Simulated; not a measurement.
## Molecular dynamics, with input and output: ZnBSiH5O (part 1 of 2)

The run: molecular dynamics of ZnBSiH5O. Method and program: RKS r2SCAN/6-31G*.

The geometry comes from this level: PBE0-D4/def2-TZVP. Figures and captions count atoms from 1; the log counts them from 0 in places.

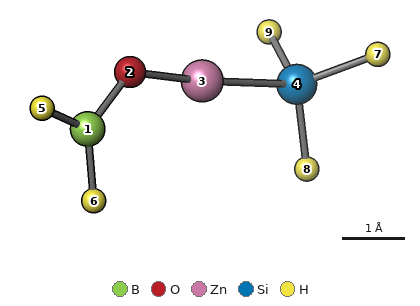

Figure 1. The input geometry (ball-and-stick view, seen at a tilt; atoms are numbered from 1 in the order of the input). Sticks mark near contacts. Bond lengths as drawn: B–H 1.21 Å, B–O 1.33 Å, H–Si 1.49 Å, O–Zn 1.80 Å and Si–Zn 2.34 Å.

### The input
```yaml
crystal:
  periodic: [false, false, false]
  atoms:
    - {symbol: B, position_ang: [1.323904, 2.201956, -1.058459]}
    - {symbol: O, position_ang: [0.361788, 1.821873, -0.216013]}
    - {symbol: Zn, position_ang: [-0.235922, 0.180261, 0.221806]}
    - {symbol: Si, position_ang: [-1.099366, -1.895579, 0.874774]}
    - {symbol: H, position_ang: [1.551690, 3.379910, -1.193979]}
    - {symbol: H, position_ang: [1.972688, 1.392244, -1.689318]}
    - {symbol: H, position_ang: [-2.527159, -2.019864, 0.475441]}
    - {symbol: H, position_ang: [-0.336975, -3.001199, 0.234839]}
    - {symbol: H, position_ang: [-1.010638, -2.059591, 2.350900]}
basis:
  gaussian: {orbitals: "6-31G*"}
hamiltonian: {xc: {name: r2SCAN}}
md: {timestep: 2 fs, n_steps: 30, ensemble: nvt_nose_hoover, temperature: 1000, initial_velocities: maxwell_boltzmann, seed: 960}
```

Launched with:
```bash
dft run in.yaml --threads 4 --pin off --events-out ev --progress --plain --max-ram 10444MiB
```

### Log
```
Functional definition: r2SCAN
  name "r2SCAN"
  cite "Furness, Kaplan, Ning, Perdew & Sun, J. Phys. Chem. Lett. 11, 8208 (2020) doi:10.1021/acs.jpclett.0c02405"
  cite "Furness, Kaplan, Ning, Perdew & Sun, J. Phys. Chem. Lett. 11, 9248 (2020) doi:10.1021/acs.jpclett.0c03077"
  parent r2scan
  parameter k0 = 0.174
  parameter k1 = 0.065
  parameter a1 = 4.9479
  exchange = r2scan_x(k0 = k0, k1 = k1, a1 = a1)
  correlation = r2scan_c
1092 factors; their error is unknown
mean field evaluation 1: about -59084.1024 eV, gradient 6.5e1 eV
mean field evaluation 2: about -59018.4913 eV, gradient 1.8e2 eV
mean field evaluation 4: about -59090.7761 eV, gradient 2.0e1 eV
mean field evaluation 8: about -59091.2918 eV, gradient 1.6e-1 eV
mean field evaluation 16: about -59091.2286 eV, gradient 5.6e-5 eV
mean field -59091.22859464 eV, -2171.5625973799 hartree, gradient 1.6e-5 eV, S^2 0.000000; 0 other end points of the search recorded, 0 dependent functions left out
the calculation of the forces begins
reference -59091.22860887 eV, -2171.5625979028 hartree; 31, 31 occupied and 64, 64 virtual orbitals, 1092 factors
md step     0: t =     0.00 fs  T =  1000.0 K  F+E_penalty+E_count = -59091.22859464 eV  E_kin = 0.904820 eV  conserved = -59090.32377465 eV  (27 SCF iters)
these checks for a lower state are left out or cut short: starts, cluster_reference, orbital_swaps, neighbouring_geometries, increment
1092 factors; their error is unknown
mean field -59091.06957108 eV, -2171.5567533716 hartree, gradient 7.6e-6 eV, S^2 0.000000; 0 other end points of the search recorded, 0 dependent functions left out
the calculation of the forces begins
reference -59091.06958533 eV, -2171.5567538952 hartree; 31, 31 occupied and 64, 64 virtual orbitals, 1092 factors
md step     1: t =     2.00 fs  T =   856.9 K  F+E_penalty+E_count = -59091.06957108 eV  E_kin = 0.775321 eV  conserved = -59090.29426142 eV  (29 SCF iters)
[... from here on the SCF iterations and repeated set-up lines of each step are left out, up to the last step ...]
md step     2: t =     4.00 fs  T =   606.0 K  F+E_penalty+E_count = -59090.82473959 eV  E_kin = 0.548339 eV  conserved = -59090.27649777 eV  (30 SCF iters)
md step     3: t =     6.00 fs  T =   544.8 K  F+E_penalty+E_count = -59090.77717401 eV  E_kin = 0.492945 eV  conserved = -59090.28455121 eV  (30 SCF iters)
md step     4: t =     8.00 fs  T =   535.5 K  F+E_penalty+E_count = -59090.79568018 eV  E_kin = 0.484548 eV  conserved = -59090.31184292 eV  (29 SCF iters)
md step     5: t =    10.00 fs  T =   337.2 K  F+E_penalty+E_count = -59090.57192860 eV  E_kin = 0.305098 eV  conserved = -59090.26799988 eV  (29 SCF iters)
md step     6: t =    12.00 fs  T =   436.1 K  F+E_penalty+E_count = -59090.69256899 eV  E_kin = 0.394614 eV  conserved = -59090.29972136 eV  (29 SCF iters)
md step     7: t =    14.00 fs  T =   610.2 K  F+E_penalty+E_count = -59090.86213918 eV  E_kin = 0.552135 eV  conserved = -59090.31279139 eV  (29 SCF iters)
md step     8: t =    16.00 fs  T =   510.4 K  F+E_penalty+E_count = -59090.74375086 eV  E_kin = 0.461848 eV  conserved = -59090.28594584 eV  (29 SCF iters)
md step     9: t =    18.00 fs  T =   476.2 K  F+E_penalty+E_count = -59090.70616043 eV  E_kin = 0.430850 eV  conserved = -59090.28063628 eV  (29 SCF iters)
md step    10: t =    20.00 fs  T =   598.6 K  F+E_penalty+E_count = -59090.83411590 eV  E_kin = 0.541661 eV  conserved = -59090.29938715 eV  (29 SCF iters)
md step    11: t =    22.00 fs  T =   586.5 K  F+E_penalty+E_count = -59090.83941554 eV  E_kin = 0.530675 eV  conserved = -59090.31762434 eV  (28 SCF iters)
md step    12: t =    24.00 fs  T =   424.7 K  F+E_penalty+E_count = -59090.62780922 eV  E_kin = 0.384258 eV  conserved = -59090.25425905 eV  (29 SCF iters)
md step    13: t =    26.00 fs  T =   562.4 K  F+E_penalty+E_count = -59090.81293589 eV  E_kin = 0.508877 eV  conserved = -59090.31676163 eV  (29 SCF iters)
md step    14: t =    28.00 fs  T =   562.1 K  F+E_penalty+E_count = -59090.78627551 eV  E_kin = 0.508628 eV  conserved = -59090.29281163 eV  (30 SCF iters)
md step    15: t =    30.00 fs  T =   496.9 K  F+E_penalty+E_count = -59090.71068277 eV  E_kin = 0.449577 eV  conserved = -59090.27876863 eV  (31 SCF iters)
md step    16: t =    32.00 fs  T =   606.8 K  F+E_penalty+E_count = -59090.81392381 eV  E_kin = 0.549013 eV  conserved = -59090.28539251 eV  (31 SCF iters)
md step    17: t =    34.00 fs  T =   783.4 K  F+E_penalty+E_count = -59090.99231353 eV  E_kin = 0.708819 eV  conserved = -59090.30774033 eV  (29 SCF iters)
md step    18: t =    36.00 fs  T =   710.5 K  F+E_penalty+E_count = -59090.92215333 eV  E_kin = 0.642832 eV  conserved = -59090.30776452 eV  (29 SCF iters)
md step    19: t =    38.00 fs  T =   574.1 K  F+E_penalty+E_count = -59090.75286437 eV  E_kin = 0.519421 eV  conserved = -59090.26565328 eV  (30 SCF iters)
md step    20: t =    40.00 fs  T =   646.6 K  F+E_penalty+E_count = -59090.86222512 eV  E_kin = 0.585094 eV  conserved = -59090.31312733 eV  (28 SCF iters)
md step    21: t =    42.00 fs  T =   503.5 K  F+E_penalty+E_count = -59090.69917926 eV  E_kin = 0.455562 eV  conserved = -59090.28335602 eV  (29 SCF iters)
md step    22: t =    44.00 fs  T =   367.5 K  F+E_penalty+E_count = -59090.56320967 eV  E_kin = 0.332487 eV  conserved = -59090.27346885 eV  (29 SCF iters)
md step    23: t =    46.00 fs  T =   434.5 K  F+E_penalty+E_count = -59090.62744410 eV  E_kin = 0.393103 eV  conserved = -59090.28006322 eV  (28 SCF iters)
md step    24: t =    48.00 fs  T =   592.9 K  F+E_penalty+E_count = -59090.78713645 eV  E_kin = 0.536442 eV  conserved = -59090.30046391 eV  (28 SCF iters)
md step    25: t =    50.00 fs  T =   553.1 K  F+E_penalty+E_count = -59090.74641698 eV  E_kin = 0.500427 eV  conserved = -59090.30047713 eV  (28 SCF iters)
md step    26: t =    52.00 fs  T =   490.9 K  F+E_penalty+E_count = -59090.65044051 eV  E_kin = 0.444146 eV  conserved = -59090.26528016 eV  (29 SCF iters)
md step    27: t =    54.00 fs  T =   609.9 K  F+E_penalty+E_count = -59090.79680287 eV  E_kin = 0.551880 eV  conserved = -59090.30888785 eV  (30 SCF iters)
md step    28: t =    56.00 fs  T =   501.5 K  F+E_penalty+E_count = -59090.66547723 eV  E_kin = 0.453739 eV  conserved = -59090.28092634 eV  (30 SCF iters)
md step    29: t =    58.00 fs  T =   394.1 K  F+E_penalty+E_count = -59090.55369648 eV  E_kin = 0.356558 eV  conserved = -59090.27072492 eV  (30 SCF iters)
these checks for a lower state are left out or cut short: starts, cluster_reference, orbital_swaps, neighbouring_geometries, increment
1092 factors; their error is unknown
mean field -59090.63486926 eV, -2171.5407783745 hartree, gradient 2.6e-5 eV, S^2 0.000000; 0 other end points of the search recorded, 0 dependent functions left out
the calculation of the forces begins
reference -59090.63488384 eV, -2171.5407789101 hartree; 31, 31 occupied and 64, 64 virtual orbitals, 1092 factors
1092 factors; their error is unknown
mean field evaluation 256: about -59090.7032 eV, gradient 6.7e-1 eV
mean field -59090.63486926 eV, -2171.5407783745 hartree, gradient 2.6e-5 eV, S^2 0.000000; 1 other end points of the search recorded, 0 dependent functions left out
the calculation of the forces begins
reference -59090.63488384 eV, -2171.5407789101 hartree; 31, 31 occupied and 64, 64 virtual orbitals, 1092 factors
md step    30: t =    60.00 fs  T =   480.3 K  F+E_penalty+E_count = -59090.63486926 eV  E_kin = 0.434580 eV  conserved = -59090.27839418 eV  (29 SCF iters)
```

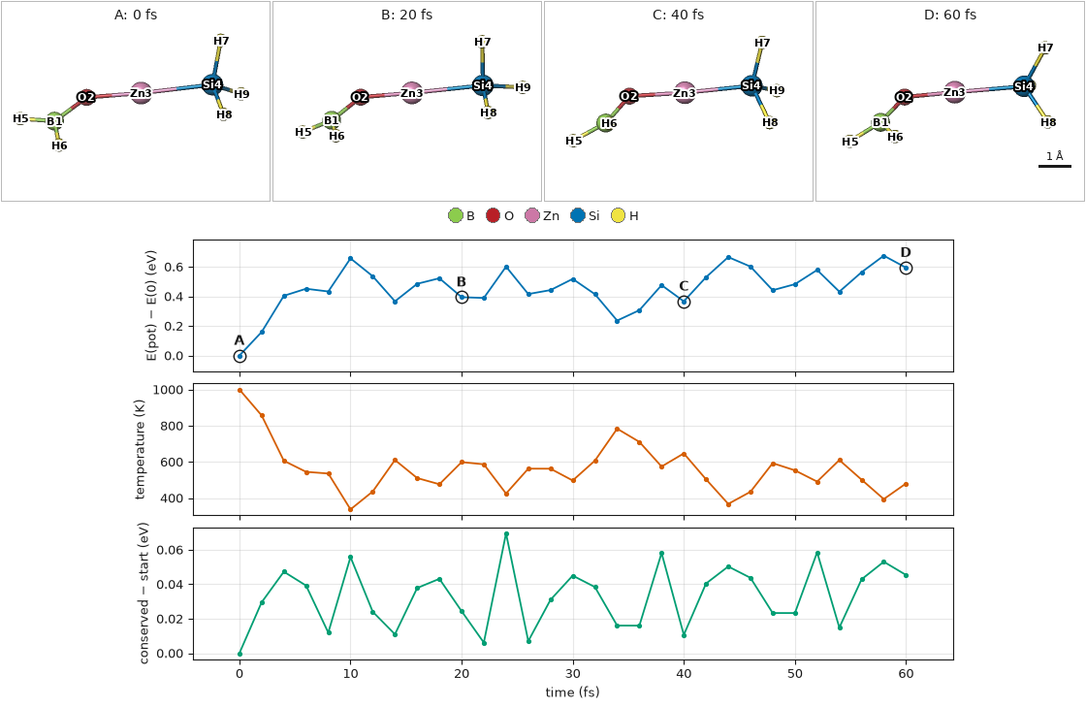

Figure 2. Frames of the molecular dynamics (ball-and-stick, seen at a tilt) above the curves, on which the letters mark them. The trajectory kept here has 31 frames over 60 fs. The temperature starts at 1000 K, ranges from 337 to 1000 K and averages 547 K over the second half. The potential energy ends 0.594 eV above its first value. The conserved quantity stays within 0.07 eV. After an unweighted best fit of the last frame on the first, the root-mean-square displacement is 0.49 Å, and H9 has moved furthest (0.82 Å).

```
Total energy: -59090.63488384 eV, -2171.5407789101 hartree
Atom 0 at     1.225153     1.852377    -1.017092 Å, force     0.696448    -1.764053     0.334913 eV/Å
Atom 1 at     0.300368     1.843013    -0.013422 Å, force     1.092459     1.451818    -1.134363 eV/Å
Atom 2 at    -0.257751     0.220244     0.193643 Å, force    -0.623226    -1.608851    -0.552824 eV/Å
Atom 3 at    -0.991498    -1.835078     0.795657 Å, force    -0.306746     0.056703    -0.236502 eV/Å
Atom 4 at     2.053034     2.720840    -1.116101 Å, force    -0.372921     0.318633    -0.190325 eV/Å
Atom 5 at     1.503247     0.746914    -1.748527 Å, force    -0.803288     1.488054     0.920931 eV/Å
Atom 6 at    -2.347462    -2.421823     0.509197 Å, force     0.119040     0.487593    -0.001128 eV/Å
Atom 7 at    -0.115150    -3.026857     0.769883 Å, force     0.389111     0.075274     0.115151 eV/Å
Atom 8 at    -0.999780    -1.193165     2.135323 Å, force    -0.190877    -0.505171     0.744145 eV/Å
Dipole moment:    -0.181639    -0.240699     0.061894 e Å
```

### Trajectory as extended XYZ (Å, eV, eV/Å), 22 of the 31 frames kept, from step=0 to step=30
```
9
Properties=species:S:1:pos:R:3:forces:R:3 step=0 time_fs=0.0 energy=-59091.22860 temperature=1000.0
B     1.3239    2.2020   -1.0585    0.2529   0.0324  -0.2263
O     0.3618    1.8219   -0.2160   -0.5853  -0.6568   0.4856
Zn   -0.2359    0.1803    0.2218    0.1151   0.1807  -0.0904
Si   -1.0994   -1.8956    0.8748    0.2524   0.6421  -0.1902
H     1.5517    3.3799   -1.1940   -0.0033   0.0501   0.0067
H     1.9727    1.3922   -1.6893    0.0399  -0.0657  -0.0398
H    -2.5272   -2.0199    0.4754   -0.0669  -0.0509  -0.0010
H    -0.3370   -3.0012    0.2348    0.0089  -0.0788  -0.0079
H    -1.0106   -2.0596    2.3509   -0.0138  -0.0531   0.0634
9
Properties=species:S:1:pos:R:3:forces:R:3 step=1 time_fs=2.0 energy=-59091.06957 temperature=856.9
B     1.3291    2.1899   -1.0439    0.2272  -0.6007  -1.1539
O     0.3454    1.8055   -0.2035    0.4316   0.1145  -0.1687
Zn   -0.2345    0.1862    0.2168   -0.0761  -0.3933   0.2124
Si   -1.0934   -1.8909    0.8764   -0.2647   0.4228   0.1691
H     1.5498    3.4027   -1.1986    0.0131  -0.7652   0.1972
H     1.9655    1.3090   -1.8092   -0.7596   1.1806   1.1744
H    -2.5596   -1.9707    0.4806    0.5002  -0.1284  -0.0130
H    -0.2856   -2.9879    0.2775   -0.1254  -0.0869  -0.1911
H    -1.0713   -2.1881    2.3547    0.0539   0.2566  -0.2265
9
Properties=species:S:1:pos:R:3:forces:R:3 step=3 time_fs=6.0 energy=-59090.77717 temperature=544.8
B     1.3395    2.1583   -1.0280   -1.1841  -1.0831  -1.1100
O     0.3178    1.7755   -0.1811    1.8345   1.5516  -1.0741
Zn   -0.2320    0.1970    0.2073   -0.4980  -1.6168   0.7982
Si   -1.0830   -1.8801    0.8808   -0.3138  -0.1134   0.6549
H     1.5503    3.3532   -1.1812    0.2315  -0.4484   0.3192
H     1.8615    1.2897   -1.8961   -0.5014   1.1582   1.5257
H    -2.5579   -1.8905    0.4865    0.5912  -0.2934  -0.2328
H    -0.2028   -2.9688    0.3361   -0.3816   0.0549  -0.4004
H    -1.1833   -2.4037    2.3268    0.2218   0.7903  -0.4808
9
Properties=species:S:1:pos:R:3:forces:R:3 step=4 time_fs=8.0 energy=-59090.79568 temperature=535.5
B     1.3398    2.1371   -1.0264   -2.1143  -0.6458  -0.0370
O     0.3100    1.7653   -0.1734    2.0004   1.9663  -1.1590
Zn   -0.2311    0.2011    0.2032   -0.6766  -2.0930   1.0383
Si   -1.0785   -1.8747    0.8842    0.1171  -0.2040   0.5640
H     1.5611    3.2929   -1.1545    0.4171   0.4756   0.2973
H     1.7746    1.3527   -1.8495    0.2830  -0.1146   0.3895
H    -2.5202   -1.8658    0.4788    0.1227  -0.3304  -0.4332
H    -0.1811   -2.9577    0.3439   -0.4244   0.0978  -0.4538
H    -1.2281   -2.4703    2.2853    0.2750   0.8481  -0.2062
9
Properties=species:S:1:pos:R:3:forces:R:3 step=6 time_fs=12.0 energy=-59090.69257 temperature=436.1
B     1.3145    2.0951   -1.0162   -1.8445   1.6417   1.1979
O     0.3083    1.7595   -0.1659    1.2258   1.9841  -0.6186
Zn   -0.2306    0.2055    0.1968   -0.8647  -2.4860   1.2893
Si   -1.0684   -1.8648    0.8930    0.5963   0.0934  -0.3263
H     1.6339    3.2427   -1.0669    0.3459   0.2985   0.2353
H     1.6776    1.3794   -1.8017    1.0791  -1.7879  -1.4906
H    -2.4501   -1.8540    0.4069   -0.4873  -0.2756  -0.6132
H    -0.1846   -2.9248    0.3067   -0.2661   0.0283  -0.4431
H    -1.2865   -2.5110    2.1973    0.2155   0.5036   0.7693
```

Time and hardware: the run behind this (9 atoms in its input) took 63 s on 4 threads of AMD EPYC 7R13. The host was shared, and the program was a development build.
